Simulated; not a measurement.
# KNb3O: what a guessed cell relaxes into

Where does this trial cell of KNb3O go when cell and atoms are let free?

Computed with an electronic-structure code (DFT PBE, scalar-relativistic, plane waves, PAW, unless a step's input says otherwise).

1 further run of the same task is left out (set aside as unsound or not needed).

### Step 1. The starting structure

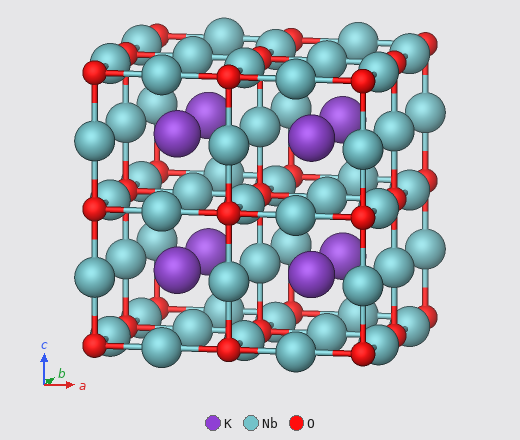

The starting structure, seen slightly off an axis (potassium purple, niobium teal, oxygen red). 2×2×2 cells are drawn. Atoms on the faces are drawn again on the opposite ones.

As a file:

```xyz
5
Lattice="4.3412 0.0000 0.0000 0.0000 4.3412 0.0000 0.0000 0.0000 4.3412" Properties=species:S:1:pos:R:3 pbc="T T T"
K     2.1706    2.1706    2.1706
Nb    0.0000    2.1706    0.0000
Nb    0.0000    0.0000    2.1706
Nb    2.1706    0.0000    0.0000
O     0.0000    0.0000    0.0000
```

Recipe of the guess: species swapped into a database cell of BaPbO3 (Pm-3m, No. 221), with K on the Ba sites, O on the Pb sites and Nb on the O sites. Lengths come from tabulated atomic sizes and are only a guess.

### Step 2. The guess as it stands, on a coarse mesh

input.yaml

```yaml
crystal:
  lattice:
    - [4.34120958, 0.0, 0.0]
    - [0.0, 4.34120958, 0.0]
    - [0.0, 0.0, 4.34120958]
  atoms:
    - { symbol: K, position: [0.5, 0.5, 0.5] }
    - { symbol: Nb, position: [0.0, 0.5, 0.0] }
    - { symbol: Nb, position: [0.0, 0.0, 0.5] }
    - { symbol: Nb, position: [0.5, 0.0, 0.0] }
    - { symbol: O, position: [0.0, 0.0, 0.0] }
basis:
  ecutwfc: 420
kpoints:
  mp_grid: { grid: [4, 4, 4] }
hamiltonian:
  xc: pbe
scf:
  occupations: { method: gaussian, width: 0.1 }
  lower_state_search: "off"
output:
  forces: true
  stress: true
  eigenvalues: true
```

Started as:

```console
$ dft run input.yaml --threads 1 --pin off --max-ram 2560MiB --backend cpu --events-out ev --progress --plain --runs-dir out
```

What it wrote:

```text
[... 35 lines left out ...]
SCF 1 converged in 7 iterations: F = -15757.857471 eV  dr2 = 1.55e-8
SCF converged after 7 iterations
Free energy (F): -15757.857471 eV
Harris-Foulkes:  -15757.857471 eV  (|F-HF|=1.35e-9)
Internal energy: -15757.834975 eV  (E = F + TS)
E sigma→0 (E₀):  -15757.846223 eV
Entropy (-TS):   -0.022496 eV (-4.499 meV/atom)
Fermi energy:    15.621870 eV
--- Per-component energies (eV) ---
  E_band       = -299.412265
  E_kinetic    = 1621.400955
  E_local      = -3132.659832  (includes V_loc(G=0)·N_el)
  E_nonlocal   = 426.941470
  E_hartree    = 1036.494578
  E_xc         = -735.558986
  E_vxc        = -898.354657  (∫ρ·V_xc dr)
  E_paw        = -10162.224310  (= ΣΔE_a)
  E_vpaw       = -389.732513  (= ΣTr[D̂ρ^β])
  E_aug_tail   = 0.002469  (compensation charges beyond the density's cutoff)
  E_ewald      = -4812.231321
  E_smearing   = -0.022496  (= −TS)
  E_closure    = 0.000000  (closes the sum)
  Σ components = -15757.857471   (vs F -15757.857471, Δ=0.00e0)
--- Forces (eV/Å), atoms counted from 1 ---
  atom   1  K      0.00000000     0.00000000    -0.00000000
  atom   2  Nb     0.00000000     0.00000000    -0.00000000
  atom   3  Nb     0.00000000     0.00000000    -0.00000000
  atom   4  Nb    -0.00000000    -0.00000000     0.00000000
  atom   5  O     -0.00000000     0.00000000     0.00000000
  max |Σ_I F_I| component: 3.61e-29 eV/Å
--- Stress (GPa, compression-positive) ---
        8.171700       0.000000       0.000000
        0.000000       8.171700       0.000000
        0.000000       0.000000       8.171700
  P = ⅓ Tr σ = 8.1717 GPa (81.717 kbar)
--- Band table (eV; the first three rows and the last of 10) ---
  k-point 0: bands = ["-39.5300", "-39.3785", "-39.3785", "-16.0037", "-16.0037", "-16.0037", "-15.4194", "-15.4194", "-15.4194", "-15.3005", "-15.3005", "-15.3005", "-14.1536", "-6.3589", "2.1376", "2.1376", "2.1376", "9.2575", "9.2575", "9.2575", "11.2484", "12.5649", "12.5649", "12.5649", "12.6192", "12.6192", "16.3663", "16.3663", "16.3663", "17.6293", "17.6293", "18.3322", "19.3956"]
  k-point 1: bands = ["-39.5107", "-39.3976", "-39.3783", "-15.9670", "-15.9586", "-15.9586", "-15.4404", "-15.4404", "-15.4402", "-15.4257", "-15.3276", "-15.3276", "-14.1111", "-6.0829", "2.0060", "2.1097", "2.1097", "8.1921", "9.0567", "9.0567", "11.9979", "12.7880", "13.0007", "13.2192", "13.3289", "13.3289", "15.8750", "16.6417", "16.6417", "17.3978", "17.6522", "18.0450", "18.0450"]
  k-point 2: bands = ["-39.4796", "-39.4285", "-39.3782", "-15.9039", "-15.9039", "-15.8945", "-15.6098", "-15.4795", "-15.4795", "-15.4319", "-15.3462", "-15.3462", "-14.0726", "-5.7938", "1.8809", "2.0820", "2.0820", "7.2982", "8.8942", "8.8942", "13.0843", "13.1978", "13.3076", "14.1589", "14.4846", "14.4846", "15.3351", "16.1032", "16.3793", "16.3793", "16.9966", "17.1024", "17.1024"]
  k-point 9: bands = ["-39.4276", "-39.4276", "-39.4276", "-16.7038", "-15.7606", "-15.7606", "-15.7606", "-15.4279", "-15.4279", "-15.2097", "-15.2097", "-15.2097", "-14.1401", "-4.7742", "2.0540", "2.0540", "2.0540", "6.7031", "6.7031", "6.7031", "13.1506", "13.9125", "13.9125", "13.9125", "15.0759", "15.0759", "15.0759", "17.1369", "17.1369", "17.9653", "17.9653", "17.9653", "19.2939"]
```

Run time: 0.99 s. Hardware: 1 thread of Intel Xeon 6975P-C (Granite Rapids), shared host; peak memory 0.38 GiB.

From the probe: pressure 8.2 GPa, largest force 0.00 eV/Å, gap on this mesh none (metal). A cheap, loose relaxation comes first.

### Step 3. A loose first relaxation

Edit input.yaml of step 2 so:

```diff
@@ -24 +24,6 @@
   eigenvalues: true
+relax:
+  adjacent_minimum: "off"
+  f_tol: 0.04
+  max_steps: 70
+  cell: { stress_tol: 0.4 }
```

Started as:

```console
$ dft run input.yaml --threads 1 --pin off --max-ram 2560MiB --backend cpu --events-out ev --progress --plain --runs-dir out
```

What it wrote:

```text
Warning: RAYON_NUM_THREADS=1 ignored (pool sized by the plan → 1); use --threads N
Engine: dft, x86_64-unknown-linux-gnu
Pseudopotentials: kind: paw
Pseudopotential: K, paw, valence charge 9, recommended cutoff 420 eV (normal), K.paw
Pseudopotential: Nb, paw, valence charge 13, recommended cutoff 420 eV (normal), Nb.paw
Pseudopotential: O, paw, valence charge 6, recommended cutoff 420 eV (normal), O.paw
Functional definition: PBE
  parameter kappa = 0.804
  parameter beta = 0.06672455060314922
  exchange = pbe_x(kappa = kappa, mu = beta*pi^2/3)
  correlation = pbe_c(beta = beta)
Crystal: 5 atoms, lattice volume = 81.815 Å³
Basis set: ecut = 420 eV, 1575 PW (Γ), exchange–correlation on 60×60×60 points (8 copies of the dense FFT grid, shifted against one another)
Bands: 33, of which v1, the nominal top of the filled ones, is band 27 counted from 1 (26 counted from 0)
Symmetry: 48 space group operations
Space group: Pm-3m (ITA 221), of the structure as read, at distance tolerance 4.3e-5 Å
k-points: 10 of 64
Non-local potential: K, projectors of the file, l = 0: 3, l = 1: 2, l = 2: 2
Non-local potential: Nb, projectors of the file, l = 0: 3, l = 1: 2, l = 2: 2, l = 3: 1
Non-local potential: O, projectors of the file, l = 0: 2, l = 1: 2, l = 2: 1
PAW form: soft (Blöchl's): semilocal exchange-correlation on the pseudo side does not see the compensation charge
PAW one-centre angular grid: K, 110 points (default); XC on 64 Gauss nodes
PAW one-centre angular grid: Nb, 590 points (default); XC on 64 Gauss nodes
PAW one-centre angular grid: O, 110 points (default); XC on 64 Gauss nodes
Initial density: superposition of atomic densities (neutral atoms: chi_scale 0, normalization atom), corrected by the library's trained network
Initial wavefunctions: pseudopotential atomic-orbital guess
Functional: x = pbe(κ = 0.804, μ = 0.2195149727645171), c = pbe(β = 0.06672455060314922)
SCF iter   1: F=—  HF=-15757.892841 eV  |F-HF|=—  |Δ(HF+E_count)|=         —  Δρ=9.94e-3  dr2=1.17e-1  ethr=1.77e-3  ⟨swp⟩=5.2  Hψ=1326  notcnv=0
preconditioner: auto → Kerker (q_TF=auto, 2.546 Å⁻¹)  [metal: Δε(μ)=0.020 eV  Ē_g=8.040 eV  σ=0.100 eV  W_gap=0.11  n_scr=26 (ndim 8)  ℏωp=21.7 eV  f_vac=0.000  D(μ)=4.67/eV (n_scr^D=32)]
SCF iter   2: F=—  HF=-15757.869132 eV  |F-HF|=—  |Δ(HF+E_count)|=   2.37e-2  Δρ=4.77e-3  dr2=3.51e-2  ethr=2.16e-4  ⟨swp⟩=1.1  Hψ=411  notcnv=0
SCF iter   3: F=—  HF=-15757.858582 eV  |F-HF|=—  |Δ(HF+E_count)|=   1.05e-2  Δρ=1.51e-3  dr2=4.97e-3  ethr=6.49e-5  ⟨swp⟩=2.4  Hψ=544  notcnv=0  defer=1
SCF iter   4: F=—  HF=-15757.857129 eV  |F-HF|=—  |Δ(HF+E_count)|=   1.45e-3  Δρ=5.20e-4  dr2=2.60e-4  ethr=9.21e-6  ⟨swp⟩=2.0  Hψ=433  notcnv=0  defer=1
SCF iter   5: F=—  HF=-15757.857065 eV  |F-HF|=—  |Δ(HF+E_count)|=   6.43e-5  Δρ=9.83e-5  dr2=9.65e-6  ethr=4.81e-7  ⟨swp⟩=2.0  Hψ=435  notcnv=0  defer=1
SCF iter   6: F=—  HF=-15757.857471 eV  |F-HF|=—  |Δ(HF+E_count)|=   4.06e-4  Δρ=3.11e-5  dr2=7.06e-7  ethr=1.79e-8  ⟨swp⟩=2.0  Hψ=592  notcnv=0  defer=1
SCF iter   7: F=-15757.857471 eV  HF=-15757.857471 eV  |F-HF|=1.44e-9  |Δ(HF+E_count)|=   1.76e-8  Δρ=5.92e-6  dr2=1.54e-8  ethr=1.85e-10  ⟨swp⟩=7.0  Hψ=1265  notcnv=0
SCF 1 converged in 7 iterations: F = -15757.857471 eV  dr2 = 1.54e-8
relax step   1: F+E_penalty+E_count = -15757.85747070 eV  Δ(F+E_penalty+E_count) = +0.000e0 eV  max|allowed force component| = 1.342e-28 eV/Å  Δτ_max = 0.0000 Å  P = +8.172 GPa  Ω = 81.815 Å³  (7 SCF iters, dr2 threshold 1.00e-7 eV, accepted)
Crystal: 5 atoms, lattice volume = 89.102 Å³
Basis set: ecut = 420 eV, 1743 PW (Γ), exchange–correlation on 60×60×60 points (8 copies of the dense FFT grid, shifted against one another)
Initial density: handed on by an earlier stage of this run
Initial wavefunctions: those handed on with the density
iter 1 solved again at ethr=4.94e-5 eV; its pass at ethr=3.10e-3 eV (dr2=2.67e-2 eV) is discarded
SCF iter   1: F=—  HF=-15757.957934 eV  |F-HF|=—  |Δ(HF+E_count)|=         —  Δρ=3.74e-3  dr2=2.69e-2  ethr=4.94e-5  ⟨swp⟩=1.0  Hψ=1618  notcnv=0
preconditioner: auto → Kerker (q_TF=auto, 2.510 Å⁻¹)  [metal: Δε(μ)=0.089 eV  Ē_g=6.685 eV  σ=0.100 eV  W_gap=0.47  n_scr=26 (ndim 8)  ℏωp=20.1 eV  f_vac=0.000  D(μ)=5.28/eV (n_scr^D=56)]
SCF iter   2: F=—  HF=-15757.954583 eV  |F-HF|=—  |Δ(HF+E_count)|=   3.35e-3  Δρ=2.52e-3  dr2=1.31e-2  ethr=4.94e-5  ⟨swp⟩=1.0  Hψ=330  notcnv=0
SCF iter   3: F=—  HF=-15757.950773 eV  |F-HF|=—  |Δ(HF+E_count)|=   3.81e-3  Δρ=6.47e-4  dr2=7.00e-4  ethr=2.43e-5  ⟨swp⟩=2.0  Hψ=430  notcnv=0
SCF iter   4: F=—  HF=-15757.950629 eV  |F-HF|=—  |Δ(HF+E_count)|=   1.44e-4  Δρ=3.01e-4  dr2=6.01e-5  ethr=1.30e-6  ⟨swp⟩=2.0  Hψ=453  notcnv=0
SCF iter   5: F=—  HF=-15757.951409 eV  |F-HF|=—  |Δ(HF+E_count)|=   7.79e-4  Δρ=6.11e-5  dr2=3.88e-6  ethr=1.11e-7  ⟨swp⟩=2.0  Hψ=568  notcnv=0
SCF iter   6: F=-15757.951408 eV  HF=-15757.951408 eV  |F-HF|=8.71e-8  |Δ(HF+E_count)|=   2.68e-7  Δρ=1.19e-5  dr2=1.83e-7  ethr=9.26e-10  ⟨swp⟩=5.8  Hψ=1268  notcnv=0
SCF 2 converged in 6 iterations: F = -15757.951408 eV  dr2 = 1.83e-7
relax step   2: F+E_penalty+E_count = -15757.95140823 eV  Δ(F+E_penalty+E_count) = -9.394e-2 eV  max|allowed force component| = 3.240e-29 eV/Å  Δτ_max = 0.0000 Å  P = -2.930 GPa  Ω = 89.102 Å³  energy of the carried Pulay correction = -7.054e-3 eV  (6 SCF iters, dr2 threshold 5.00e-7 eV, accepted)
Crystal: 5 atoms, lattice volume = 87.056 Å³
iter 1 solved again at ethr=4.05e-6 eV; its pass at ethr=3.10e-3 eV (dr2=2.19e-3 eV) is discarded
SCF iter   1: F=—  HF=-15757.974070 eV  |F-HF|=—  |Δ(HF+E_count)|=         —  Δρ=1.05e-3  dr2=2.16e-3  ethr=4.05e-6  ⟨swp⟩=1.5  Hψ=1617  notcnv=0
preconditioner: auto → Kerker (q_TF=auto, 2.520 Å⁻¹)  [metal: Δε(μ)=0.088 eV  Ē_g=6.876 eV  σ=0.100 eV  W_gap=0.46  n_scr=26 (ndim 8)  ℏωp=20.4 eV  f_vac=0.000  D(μ)=5.21/eV (n_scr^D=56)]
SCF iter   2: F=—  HF=-15757.973788 eV  |F-HF|=—  |Δ(HF+E_count)|=   2.82e-4  Δρ=6.93e-4  dr2=9.99e-4  ethr=4.00e-6  ⟨swp⟩=1.0  Hψ=330  notcnv=0
SCF iter   3: F=—  HF=-15757.973498 eV  |F-HF|=—  |Δ(HF+E_count)|=   2.90e-4  Δρ=2.02e-4  dr2=6.48e-5  ethr=1.85e-6  ⟨swp⟩=2.0  Hψ=429  notcnv=0
SCF iter   4: F=—  HF=-15757.974164 eV  |F-HF|=—  |Δ(HF+E_count)|=   6.66e-4  Δρ=8.71e-5  dr2=4.70e-6  ethr=1.20e-7  ⟨swp⟩=2.2  Hψ=498  notcnv=0
iter 5 did not close the SCF: its close was put off for the readings that it lacked (scf_convergence_deferred on its scf_iter line)
SCF iter   5: F=-15757.974164 eV  HF=-15757.974164 eV  |F-HF|=8.10e-8  |Δ(HF+E_count)|=   1.49e-7  Δρ=1.46e-5  dr2=2.42e-7  ethr=8.70e-9  ⟨swp⟩=2.0  Hψ=426  notcnv=0
SCF iter   6: F=-15757.974164 eV  HF=-15757.974164 eV  |F-HF|=7.54e-9  |Δ(HF+E_count)|=   1.99e-8  Δρ=3.34e-6  dr2=1.52e-8  ethr=4.48e-10  ⟨swp⟩=2.3  Hψ=1067  notcnv=0
SCF 3 converged in 6 iterations: F = -15757.974164 eV  dr2 = 1.52e-8
relax step   3: F+E_penalty+E_count = -15757.97416383 eV  Δ(F+E_penalty+E_count) = -2.276e-2 eV  max|allowed force component| = 2.798e-29 eV/Å  Δτ_max = 0.0000 Å  P = -0.280 GPa  Ω = 87.056 Å³  energy of the carried Pulay correction = -5.134e-3 eV  (6 SCF iters, dr2 threshold 5.00e-7 eV, accepted)
Initial wavefunctions: pseudopotential atomic-orbital guess (no wavefunctions were taken with the density)
iter 1 solved again at ethr=2.81e-8 eV; its pass at ethr=3.10e-3 eV (dr2=1.52e-5 eV) is discarded
SCF iter   1: F=—  HF=-15757.980767 eV  |F-HF|=—  |Δ(HF+E_count)|=         —  Δρ=3.49e-4  dr2=1.57e-5  ethr=2.81e-8  ⟨swp⟩=3.1  Hψ=2266  notcnv=0
preconditioner: auto → Kerker (q_TF=auto, 2.520 Å⁻¹)  [metal: Δε(μ)=0.090 eV  Ē_g=6.775 eV  σ=0.100 eV  W_gap=0.47  n_scr=26 (ndim 8)  ℏωp=20.3 eV  f_vac=0.000  D(μ)=5.18/eV (n_scr^D=56)]
SCF iter   2: F=—  HF=-15757.981493 eV  |F-HF|=—  |Δ(HF+E_count)|=   7.26e-4  Δρ=1.71e-4  dr2=3.04e-6  ethr=2.81e-8  ⟨swp⟩=2.0  Hψ=549  notcnv=0
SCF iter   3: F=—  HF=-15757.981508 eV  |F-HF|=—  |Δ(HF+E_count)|=   1.56e-5  Δρ=3.93e-5  dr2=2.47e-7  ethr=5.64e-9  ⟨swp⟩=2.0  Hψ=400  notcnv=0
SCF iter   4: F=—  HF=-15757.981509 eV  |F-HF|=—  |Δ(HF+E_count)|=   5.84e-7  Δρ=2.47e-6  dr2=5.23e-9  ethr=4.57e-10  ⟨swp⟩=2.0  Hψ=421  notcnv=0
iter 5 did not close the SCF: its close was put off for the readings that it lacked (scf_convergence_deferred on its scf_iter line)
SCF iter   5: F=-15757.981509 eV  HF=-15757.981509 eV  |F-HF|=9.42e-10  |Δ(HF+E_count)|=  7.28e-11  Δρ=7.83e-7  dr2=1.11e-9  ethr=9.68e-12  ⟨swp⟩=2.0  Hψ=470  notcnv=0
SCF iter   6: F=-15757.981509 eV  HF=-15757.981509 eV  |F-HF|=7.09e-11  |Δ(HF+E_count)|=  2.71e-10  Δρ=2.42e-7  dr2=9.70e-11  ethr=2.05e-12  ⟨swp⟩=2.0  Hψ=975  notcnv=0
SCF 4 converged in 6 iterations: F = -15757.981509 eV  dr2 = 9.70e-11
relax step   4: F+E_penalty+E_count = -15757.98150901 eV  Δ(F+E_penalty+E_count) = -7.345e-3 eV  max|allowed force component| = 5.638e-29 eV/Å  Δτ_max = 0.0000 Å  P = -0.156 GPa  Ω = 87.056 Å³  stress off target by 1.56e-1 GPa  SCF on the basis re-selected at this cell (its energy is not comparable with the rows above)  (6 SCF iters)
basis re-selected at this cell: Δ(F+E_penalty+E_count) = -7.345e-3 eV, ΔP = +0.124 GPa vs the last step (what re-selecting the basis moved, of the pressure what is left beyond the Pulay correction that the steps carried, after the strain that the cell walked since its last selection, with what the two solves' SCF thresholds leave and, on support functions, any second-order correction that the steps lacked; it is no measure of the basis error at this ecutwfc). This SCF's stress stands 1.56e-1 GPa from its target on what of the cell is left free (relax.cell.stress_tol is 4.00e-1 GPa) and its largest allowed force component is 5.64e-29 eV/Å (relax.f_tol is 4.00e-2 eV/Å): within both
SCF converged after 6 iterations
Free energy (F): -15757.981509 eV
Harris-Foulkes:  -15757.981509 eV  (|F-HF|=7.09e-11)
Internal energy: -15757.955622 eV  (E = F + TS)
E sigma→0 (E₀):  -15757.968565 eV
Entropy (-TS):   -0.025887 eV (-5.177 meV/atom)
Fermi energy:    14.498643 eV
--- Per-component energies (eV) ---
  E_band       = -356.375610
  E_kinetic    = 1612.638451
  E_local      = -3265.841223  (includes V_loc(G=0)·N_el)
  E_nonlocal   = 426.136005
  E_hartree    = 1076.799899
  E_xc         = -732.568787
  E_vxc        = -894.274436  (∫ρ·V_xc dr)
  E_paw        = -10161.462436  (= ΣΔE_a)
  E_vpaw       = -388.636785  (= ΣTr[D̂ρ^β])
  E_aug_tail   = 0.002453  (compensation charges beyond the density's cutoff)
  E_ewald      = -4713.659983
  E_smearing   = -0.025887  (= −TS)
  E_closure    = 0.000000  (closes the sum)
  Σ components = -15757.981509   (vs F -15757.981509, Δ=0.00e0)
--- Forces (eV/Å), atoms counted from 1 ---
  atom   1  K     -0.00000000     0.00000000    -0.00000000
  atom   2  Nb    -0.00000000    -0.00000000     0.00000000
  atom   3  Nb     0.00000000    -0.00000000     0.00000000
  atom   4  Nb    -0.00000000     0.00000000     0.00000000
  atom   5  O      0.00000000     0.00000000    -0.00000000
  max |Σ_I F_I| component: 9.68e-29 eV/Å
--- Stress (GPa, compression-positive) ---
       -0.155787      -0.000000      -0.000000
       -0.000000      -0.155787       0.000000
       -0.000000       0.000000      -0.155787
  P = ⅓ Tr σ = -0.1558 GPa (-1.558 kbar)
--- Band table (eV; the first three rows and the last of 10) ---
  k-point 0: bands = ["-40.7173", "-40.6023", "-40.6023", "-17.1008", "-17.1008", "-17.1008", "-16.6236", "-16.6236", "-16.6236", "-16.5283", "-16.5283", "-16.5283", "-15.1771", "-7.0215", "1.1285", "1.1285", "1.1285", "8.3564", "8.3564", "8.3564", "10.2223", "11.7159", "11.7159", "11.7159", "11.7477", "11.7477", "15.2359", "15.2359", "15.2359", "16.3792", "16.3792", "16.8014", "17.9604"]
  k-point 1: bands = ["-40.7026", "-40.6168", "-40.6021", "-17.0663", "-17.0644", "-17.0644", "-16.6401", "-16.6401", "-16.6321", "-16.6282", "-16.5501", "-16.5501", "-15.1507", "-6.8023", "1.0228", "1.1079", "1.1079", "7.3912", "8.1772", "8.1772", "10.9313", "11.9222", "12.0701", "12.3076", "12.4024", "12.4024", "14.7989", "15.4630", "15.4630", "16.1193", "16.3971", "16.7473", "16.7473"]
  k-point 2: bands = ["-40.6790", "-40.6402", "-40.6020", "-17.0206", "-17.0206", "-17.0031", "-16.7621", "-16.6706", "-16.6706", "-16.6327", "-16.5653", "-16.5653", "-15.1258", "-6.5738", "0.9216", "1.0875", "1.0875", "6.5887", "8.0283", "8.0283", "12.1287", "12.1937", "12.2223", "13.1876", "13.4313", "13.4313", "14.3151", "14.8890", "15.2320", "15.2320", "15.7828", "15.8695", "15.8695"]
  k-point 9: bands = ["-40.6396", "-40.6396", "-40.6396", "-17.6481", "-16.8977", "-16.8977", "-16.8977", "-16.6423", "-16.6423", "-16.4526", "-16.4526", "-16.4526", "-15.1663", "-5.7464", "1.0559", "1.0559", "1.0559", "6.0539", "6.0539", "6.0539", "12.1876", "12.9201", "12.9201", "12.9201", "14.0185", "14.0185", "14.0185", "15.9440", "15.9440", "16.5893", "16.5893", "16.5893", "17.8744"]
--- Relaxed structure (3 steps of the walk, 3 accepted, 1 SCFs on fresh bases) ---
  F+E_penalty+E_count = -15757.98150901 eV   max|allowed force component| = 5.638e-29 eV/Å   (the final SCF, on the basis selected at the relaxed cell)
  cell:  # Å, volume = 87.0557 Å³
    - [4.431992291237782, 0.0, 1.5407439555097887e-33]
    - [0.0, 4.431992291237782, -2.5679065925163143e-34]
    - [1.4123486258839727e-33, -3.851859888774472e-34, 4.4319922912377825]
  atoms:
    - { symbol: K, position: [0.5000000000000001, 0.5000000000000001, 0.5] }
    - { symbol: Nb, position: [-5.087060711695094e-34, 0.5000000000000001, -8.281261623686512e-35] }
    - { symbol: Nb, position: [-9.227691523537922e-34, -4.022327074361587e-34, 0.5] }
    - { symbol: Nb, position: [0.5000000000000001, 6.033490611542267e-34, -8.281261623686513e-35] }
    - { symbol: O, position: [5.560275661615171e-34, -2.839289699548925e-34, -2.3660747496216444e-35] }
```

Run time: 4.7 s. Hardware: 1 thread of Intel Xeon 6975P-C (Granite Rapids), shared host; peak memory 0.41 GiB.

Step by step:

```
step  E - E(step 1) (eV/cell)  largest force component (eV/Å)  pressure (GPa)  volume (Å³)
   1                   0.0000                          0.0000            8.17        81.81
   2                  -0.0939                          0.0000           -2.93        89.10
   3                  -0.1167                          0.0000           -0.28        87.06
   4                  -0.1240                          0.0000           -0.16        87.06
```

Step 1 is the start. Step 4 repeats the geometry before it on a plane-wave basis chosen anew for that cell, so its energy need not be comparable with the rows above.

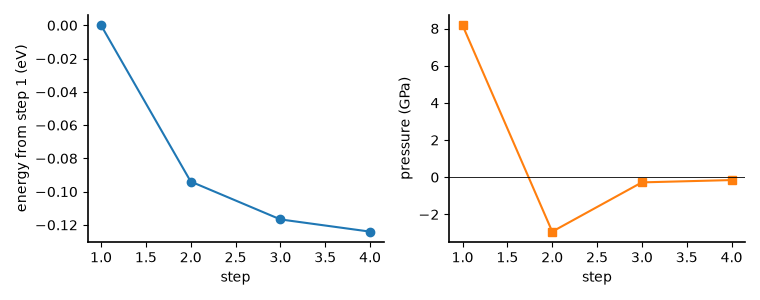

Energy and pressure along the relaxation.

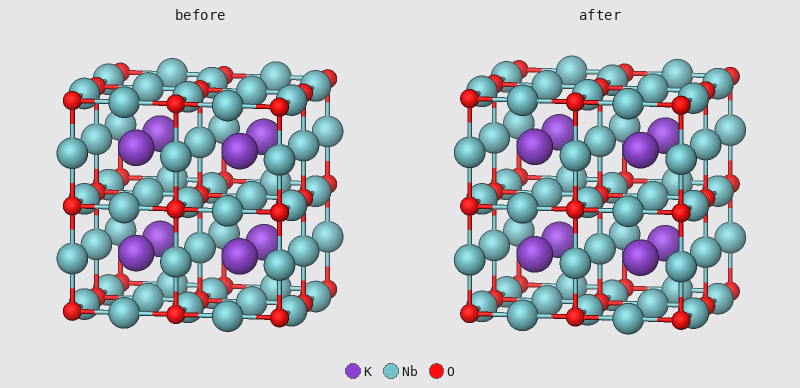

The structure before (left) and after (right) the relaxation, drawn at the same scale.

|  | before | after | change |
| --- | --- | --- | --- |
| a (Å) | 4.341 | 4.432 | +2.1 % |
| b (Å) | 4.341 | 4.432 | +2.1 % |
| c (Å) | 4.341 | 4.432 | +2.1 % |
| volume (Å³/atom) | 16.36 | 17.41 | +6.4 % |
| shortest distance (Å) | 2.171 | 2.216 | +2.1 % |
| space group (0.01 Å) | Pm-3m | Pm-3m | same |

Forces and stress were held to the start's 48 operations: a distortion of lower symmetry was not tested.

(Part 1 of 2 ends here.)
